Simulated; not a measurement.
Geometry relaxation, with input and output: CoO (part 1 of 3)

- system: CoO (R3m, 4 atoms in the cell)
- method: DFT PBE, scalar-relativistic, plane waves, PAW, PAW set soft_1, spin-polarised

The structure derives from a Materials Project entry. Figures and captions count atoms from 1; the log counts them from 0 in places.

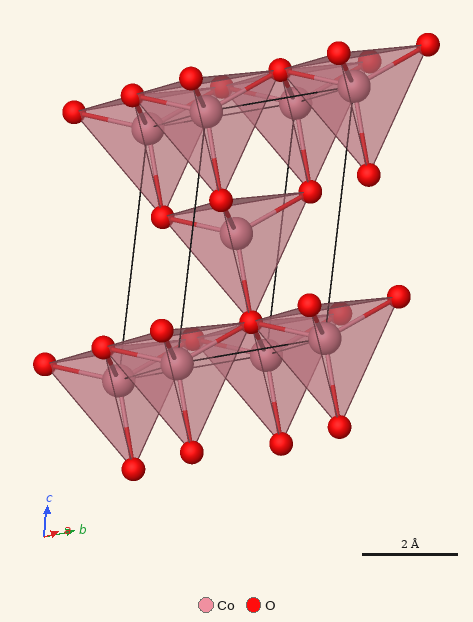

Figure 1. The starting structure (polyhedral view of the reduced cell, seen at an oblique angle; polyhedra are completed across the faces of the cell). An atom can appear more than once, as a periodic image.

Key numbers:

| quantity | value |
| --- | --- |
| outcome | converged |
| space group (tolerance 0.01 Å) | R3m (160) |
| electrons treated | 46 |
| free energy | −11385.0846 eV |
| Fermi energy | 11.483 eV |
| gap on the k-point mesh | 0.06 eV |
| net moment of the cell | 0.00 μB |
| integrated absolute moment | 4.90 μB |
| pressure | 0.00 GPa |
| final volume | 45.40 Å³ |
| largest force (length of the vector) at the end | under 0.001 eV/Å |
| final cell | a = 5.427 Å, b = 5.427 Å, c = 5.427 Å, α = 34.36°, β = 34.36°, γ = 34.36° |
| hardware | 4 threads of Arm Neoverse V2, 24 GiB of memory available, shared host |
| wall time | 4.9 min (CPU time 19 min) |
| peak memory | 1.4 GiB |

The electronic state found may not be the lowest one. Semilocal DFT without U tends to delocalise the d electrons of such compounds and to underestimate the gap.

Input:
```yaml
crystal:
  lattice:
    - [1.6022198417, 0.9250420569, 5.1329417806]
    - [-1.6022198417, 0.9250420569, 5.1329417806]
    - [0.0, -1.8500841138, 5.1329417806]
  atoms:
    - { symbol: Co, position: [0.99948773, 0.99948773, 0.99948773], spin: -2.27 }
    - { symbol: Co, position: [0.49949059, 0.49949059, 0.49949059], spin: 2.27 }
    - { symbol: O, position: [0.37549553, 0.37549553, 0.37549553], spin: -0.16 }
    - { symbol: O, position: [0.8755255, 0.8755255, 0.8755255], spin: 0.16 }
basis:
  ecutwfc: 520.0
kpoints:
  mp_grid: { grid: [15, 15, 15] }
hamiltonian:
  xc: pbe
  pseudopotentials: { kind: paw, paw: { folder: soft_1 } }
scf:
  occupations: { method: gaussian, width: 0.01 }
output:
  forces: true
  stress: true
  eigenvalues: true
  populations: true
  write_density: true
  write_potential: true
  elf: true
  volumetric_format: npy
magnetization:
  spin_polarized: true
relax:
  adjacent_minimum: "off"
  f_tol: 0.005
  max_steps: 80
  cell: { stress_tol: 0.05 }
```

Command:
```bash
dft run input.yaml --threads 4 --pin off --max-ram 8192MiB --backend cpu --events-out ev --progress --plain --runs-dir out
```

What the program printed:
```
basis.fft_grid_basis auto: the FFT boxes are laid along the combinations [[1, -1, 0], [0, 1, 0], [0, -1, 1]] of the cell's own vectors, 3.204, 5.456 and 3.204 Å long. The dense box has 24×45×24 points. Along the cell's own vectors, as sized, it would have 45×45×45, 3.52 times as many. Of the 6 symmetry operations that the crystal satisfies within crystal.symmetry.tolerance (time reversal apart; of a slab, those that keep its plane) the dense box along the cell's own vectors carries 6, and the one as laid loses 4 of those. basis.fft_grid_basis: typed keeps the cell's own vectors: state it where this run's energies or levels are differenced outside the engine with another run's, or held beside a run that keeps those vectors. Those combinations have planes normal to reciprocal vector 3, as the cell's own vectors have. Each planar average written beside output.write_density, output.write_potential has a row for each plane of the box: 24. The volumetric files lie along those combinations, not along the cell's own vectors: a cube or XSF file states them, and fields.json those of NumPy files.
Engine: dft, aarch64-unknown-linux-gnu
Pseudopotentials: kind: paw
Pseudopotential: Co, paw, valence charge 17, recommended cutoff 420 eV (normal), [file]
Pseudopotential: O, paw, valence charge 6, recommended cutoff 420 eV (normal), [file]
Functional definition: PBE
  parameter kappa = 0.804
  parameter beta = 0.06672455060314922
  exchange = pbe_x(kappa = kappa, mu = beta*pi^2/3)
  correlation = pbe_c(beta = beta)
Crystal: 4 atoms, lattice volume = 45.646 Å³
Basis set: ecut = 520 eV, 1213 PW (Γ), FFT grids on a1−a2, a2, −a2+a3, exchange–correlation on 48×90×48 points (8 copies of the dense FFT grid, shifted against one another)
Bands: 31, of which v1, the nominal top of the filled ones, is band 23 counted from 1 (22 counted from 0)
Symmetry: 6 space group operations
Space group: R3m (ITA 160), of the structure as read, at distance tolerance 3.6e-5 Å
Magnetic group: BNS 160.65 (UNI 1295), of the structure as read, at distance tolerance 3.6e-5 Å
k-points: 344 of 3375 (time reversal used)
Non-local potential: Co, projectors of the file, l = 0: 3, l = 1: 2, l = 2: 3, l = 3: 1
Non-local potential: O, projectors of the file, l = 0: 2, l = 1: 2, l = 2: 1
PAW form: soft (Blöchl's): semilocal exchange-correlation on the pseudo side does not see the compensation charge
PAW one-centre angular grid: Co, 590 points (default); XC on 64 Gauss nodes
PAW one-centre angular grid: O, 110 points (default); XC on 64 Gauss nodes
Initial density: superposition of atomic densities (chi_scale 0.1, normalization cell, long waves kept (reshape's long-wave potential 0.00 eV rms))
Starting moments: Σ|m| = 4.86 μB on 4 of 4 sites
Starting magnetic order: compensated ferrimagnet; no operation exchanges its spin sublattices
Initial wavefunctions: pseudopotential atomic-orbital guess
Functional: x = pbe(κ = 0.804, μ = 0.2195149727645171), c = pbe(β = 0.06672455060314922)
SCF iter   1: F=—  HF=-11382.149287 eV  |F-HF|=—  |Δ(HF+E_count)|=         —  Δρ=1.07e-1 (↑1.07e-1 ↓1.07e-1)  dr2=1.52e1  dr2_m=1.02e-1  M=0.001 μB ∫|m|=4.359 μB  β_m=0.30  ethr=3.10e-3  ⟨swp⟩=5.0  Hψ=80417  notcnv=0  defer=2
Mixer restart at iter 1: flushing history
preconditioner: auto → Kerker (q_TF=auto, 2.732 Å⁻¹)  [metal: Δε(μ)=0.000 eV  Ē_g=10.756 eV  σ=0.010 eV  W_gap=0.01  n_scr=16 (ndim 8)  ℏωp=30.1 eV  f_vac=0.000  D(μ)=6.23/eV (n_scr^D=104)]
spin=Collinear: Kerker preconditioning applied to the charge; magnetization (m = ρ↑ − ρ↓) channel mixes plain (no charge-response kernel on spin).
SCF iter   2: F=—  HF=-11382.406306 eV  |F-HF|=—  |Δ(HF+E_count)|=   2.57e-1  Δρ=4.56e-2 (↑4.56e-2 ↓4.56e-2)  dr2=3.19e0  dr2_m=6.19e-2  M=0.000 μB ∫|m|=4.432 μB  β_m=0.40  ethr=3.10e-3  ⟨swp⟩=3.0  Hψ=47971  notcnv=0  defer=2004
SCF iter   3: F=—  HF=-11383.862332 eV  |F-HF|=—  |Δ(HF+E_count)|=    1.46e0  Δρ=2.08e-2 (↑2.08e-2 ↓2.08e-2)  dr2=6.09e-1  dr2_m=3.51e-2  M=0.001 μB ∫|m|=4.538 μB  β_m=0.58  ethr=3.10e-3  ⟨swp⟩=2.6  Hψ=36555  notcnv=0  defer=1994
SCF iter   4: F=—  HF=-11384.901136 eV  |F-HF|=—  |Δ(HF+E_count)|=    1.04e0  Δρ=1.61e-2 (↑1.61e-2 ↓1.60e-2)  dr2=2.58e-1  dr2_m=3.14e-2  M=0.000 μB ∫|m|=4.724 μB  β_m=0.79  ethr=1.32e-3  ⟨swp⟩=2.3  Hψ=36915  notcnv=0  defer=1980
SCF iter   5: F=—  HF=-11385.058759 eV  |F-HF|=—  |Δ(HF+E_count)|=         —  Δρ=1.14e-2 (↑1.06e-2 ↓1.14e-2)  dr2=7.95e-2  dr2_m=3.32e-2  M=-0.000 μB ∫|m|=4.914 μB  β_m=0.79  ethr=5.60e-4  ⟨swp⟩=2.8  Hψ=33990  notcnv=0  defer=1980
Mixer restart at iter 5: flushing history
SCF iter   6: F=—  HF=-11385.079109 eV  |F-HF|=—  |Δ(HF+E_count)|=   2.04e-2  Δρ=5.24e-3 (↑5.24e-3 ↓4.31e-3)  dr2=1.76e-2  dr2_m=5.62e-3  M=0.000 μB ∫|m|=4.940 μB  β_m=0.89  ethr=1.73e-4  ⟨swp⟩=2.1  Hψ=40007  notcnv=0  defer=1979
SCF iter   7: F=—  HF=-11385.082950 eV  |F-HF|=—  |Δ(HF+E_count)|=   3.84e-3  Δρ=3.04e-3 (↑2.67e-3 ↓3.04e-3)  dr2=1.02e-2  dr2_m=9.81e-5  M=-0.000 μB ∫|m|=4.946 μB  β_m=0.80  ethr=3.83e-5  ⟨swp⟩=2.6  Hψ=36894  notcnv=0  defer=1979
SCF iter   8: F=—  HF=-11385.081865 eV  |F-HF|=—  |Δ(HF+E_count)|=   1.08e-3  Δρ=1.75e-3 (↑1.65e-3 ↓1.75e-3)  dr2=3.62e-3  dr2_m=2.02e-5  M=0.000 μB ∫|m|=4.949 μB  β_m=0.70  ethr=2.22e-5  ⟨swp⟩=2.8  Hψ=40216  notcnv=0  defer=1979
SCF iter   9: F=—  HF=-11385.081719 eV  |F-HF|=—  |Δ(HF+E_count)|=   1.46e-4  Δρ=8.55e-4 (↑7.24e-4 ↓8.55e-4)  dr2=8.96e-4  dr2_m=1.14e-5  M=0.000 μB ∫|m|=4.947 μB  β_m=0.85  ethr=7.88e-6  ⟨swp⟩=2.1  Hψ=33038  notcnv=0  defer=1976
SCF iter  10: F=—  HF=-11385.082005 eV  |F-HF|=—  |Δ(HF+E_count)|=   2.86e-4  Δρ=7.20e-4 (↑5.76e-4 ↓7.20e-4)  dr2=3.90e-4  dr2_m=3.82e-6  M=0.000 μB ∫|m|=4.945 μB  β_m=0.64  ethr=1.95e-6  ⟨swp⟩=2.0  Hψ=35361  notcnv=0  defer=1976
SCF iter  11: F=—  HF=-11385.081893 eV  |F-HF|=—  |Δ(HF+E_count)|=   1.11e-4  Δρ=1.77e-4 (↑1.51e-4 ↓1.77e-4)  dr2=1.74e-5  dr2_m=2.05e-6  M=0.000 μB ∫|m|=4.945 μB  β_m=0.82  ethr=8.47e-7  ⟨swp⟩=2.0  Hψ=38345  notcnv=0  defer=1976
SCF iter  12: F=—  HF=-11385.081983 eV  |F-HF|=—  |Δ(HF+E_count)|=   8.98e-5  Δρ=7.20e-5 (↑7.20e-5 ↓7.04e-5)  dr2=4.76e-6  dr2_m=9.07e-8  M=0.000 μB ∫|m|=4.946 μB  β_m=0.91  ethr=3.79e-8  ⟨swp⟩=2.0  Hψ=33918  notcnv=0  defer=1976
SCF iter  13: F=—  HF=-11385.081983 eV  |F-HF|=—  |Δ(HF+E_count)|=   9.71e-8  Δρ=1.06e-5 (↑1.01e-5 ↓1.06e-5)  dr2=1.05e-7  dr2_m=4.89e-9  M=0.000 μB ∫|m|=4.946 μB  β_m=0.96  ethr=1.04e-8  ⟨swp⟩=2.2  Hψ=30906  notcnv=0  defer=1976
SCF iter  14: F=—  HF=-11385.081983 eV  |F-HF|=—  |Δ(HF+E_count)|=   9.51e-8  Δρ=9.01e-6 (↑9.01e-6 ↓8.34e-6)  dr2=9.21e-8  dr2_m=1.68e-9  M=0.000 μB ∫|m|=4.946 μB  β_m=0.98  ethr=2.28e-10  ⟨swp⟩=2.4  Hψ=32523  notcnv=0  defer=1976
SCF iter  15: F=-11385.081983 eV  HF=-11385.081983 eV  |F-HF|=6.76e-9  |Δ(HF+E_count)|=   7.06e-9  Δρ=2.33e-6 (↑1.37e-6 ↓2.33e-6)  dr2=6.41e-9  dr2_m=2.27e-10  M=0.000 μB ∫|m|=4.946 μB  ethr=2.00e-10  ⟨swp⟩=11.0  Hψ=140289  notcnv=0
SCF 1 converged in 15 iterations: F = -11385.081983 eV  dr2 = 6.41e-9
  greatest PAW one-centre occupation: 1.003 electrons in one spin orbital (limit 2), on the Co atom at site 1 (counted from 0), in its partial waves of l = 1
relax step   1: F+E_penalty+E_count = -11385.08198326 eV  Δ(F+E_penalty+E_count) = +0.000e0 eV  max|allowed force component| = 1.358e-1 eV/Å  Δτ_max = 0.0000 Å  P = -0.720 GPa  Ω = 45.646 Å³  (15 SCF iters, dr2 threshold 1.00e-7 eV, accepted)
Crystal: 4 atoms, lattice volume = 45.552 Å³
Initial density: handed on by an earlier stage of this run
Starting moments: Σ|m| = 4.86 μB on 4 of 4 sites; this step starts from the density that it was given
Initial wavefunctions: those handed on with the density
iter 1 solved again at ethr=1.49e-8 eV; its pass at ethr=3.10e-3 eV (dr2=6.85e-6 eV) is discarded
SCF iter   1: F=—  HF=-11385.083273 eV  |F-HF|=—  |Δ(HF+E_count)|=         —  Δρ=4.14e-4 (↑4.14e-4 ↓4.04e-4)  dr2=1.00e-5  dr2_m=6.31e-5  M=0.000 μB ∫|m|=4.935 μB  β_m=0.65  ethr=1.49e-8  ⟨swp⟩=3.0  Hψ=117484  notcnv=0
preconditioner: auto → none  [insulator: Δε(μ)=0.050 eV  Ē_g=11.123 eV  σ=0.010 eV  W_gap=1.00  n_scr=16 (ndim 8)  ℏωp=30.1 eV  f_vac=0.030  D(μ)=0.00/eV (n_scr^D=0)  ε∞_Penn≈8.3]
SCF iter   2: F=—  HF=-11385.083314 eV  |F-HF|=—  |Δ(HF+E_count)|=   4.13e-5  Δρ=1.77e-4 (↑1.66e-4 ↓1.77e-4)  dr2=4.16e-6  dr2_m=1.08e-5  M=0.000 μB ∫|m|=4.934 μB  β_m=0.65  ethr=1.49e-8  ⟨swp⟩=2.2  Hψ=34161  notcnv=0
SCF iter   3: F=—  HF=-11385.083341 eV  |F-HF|=—  |Δ(HF+E_count)|=   2.71e-5  Δρ=1.17e-4 (↑1.17e-4 ↓8.98e-5)  dr2=5.97e-6  dr2_m=1.84e-6  M=0.000 μB ∫|m|=4.933 μB  β_m=0.54  ethr=9.04e-9  ⟨swp⟩=2.0  Hψ=39259  notcnv=0
SCF iter   4: F=—  HF=-11385.083338 eV  |F-HF|=—  |Δ(HF+E_count)|=   2.91e-6  Δρ=3.63e-5 (↑3.20e-5 ↓3.63e-5)  dr2=8.77e-7  dr2_m=1.84e-7  M=0.000 μB ∫|m|=4.933 μB  β_m=0.70  ethr=9.04e-9  ⟨swp⟩=2.0  Hψ=37161  notcnv=0
SCF iter   5: F=—  HF=-11385.083340 eV  |F-HF|=—  |Δ(HF+E_count)|=   1.91e-6  Δρ=1.83e-5 (↑1.83e-5 ↓1.56e-5)  dr2=2.38e-7  dr2_m=3.26e-8  M=0.000 μB ∫|m|=4.933 μB  β_m=0.67  ethr=1.91e-9  ⟨swp⟩=2.0  Hψ=32739  notcnv=0
SCF iter   6: F=—  HF=-11385.083340 eV  |F-HF|=—  |Δ(HF+E_count)|=   1.62e-7  Δρ=1.28e-5 (↑6.96e-6 ↓1.28e-5)  dr2=1.04e-7  dr2_m=1.34e-8  M=0.000 μB ∫|m|=4.933 μB  β_m=0.58  ethr=5.17e-10  ⟨swp⟩=2.0  Hψ=36740  notcnv=0
SCF iter   7: F=-11385.083340 eV  HF=-11385.083340 eV  |F-HF|=5.31e-8  |Δ(HF+E_count)|=   2.13e-8  Δρ=9.16e-6 (↑9.16e-6 ↓6.51e-6)  dr2=6.56e-8  dr2_m=1.06e-8  M=0.000 μB ∫|m|=4.933 μB  ethr=2.27e-10  ⟨swp⟩=5.5  Hψ=121483  notcnv=0
SCF 2 converged in 7 iterations: F = -11385.083340 eV  dr2 = 6.56e-8
relax step   2: F+E_penalty+E_count = -11385.08334026 eV  Δ(F+E_penalty+E_count) = -1.357e-3 eV  max|allowed force component| = 1.036e-1 eV/Å  Δτ_max = 0.0002 Å  P = -0.456 GPa  Ω = 45.552 Å³  energy of the carried Pulay correction = +2.501e-5 eV  (7 SCF iters, dr2 threshold 4.00e-7 eV, accepted)
Crystal: 4 atoms, lattice volume = 45.410 Å³
Basis set: ecut = 520 eV, 1207 PW (Γ), FFT grids on a1−a2, a2, −a2+a3, exchange–correlation on 48×90×48 points (8 copies of the dense FFT grid, shifted against one another)
the translation (0.5, 0.5, 0.5) carries every atom to within crystal.symmetry.tolerance of an atom of its element with the starting moment reversed, but both spin channels are solved: the dense FFT box has an odd point count along it
iter 1 solved again at ethr=1.50e-7 eV; its pass at ethr=3.10e-3 eV (dr2=6.91e-5 eV) is discarded
```
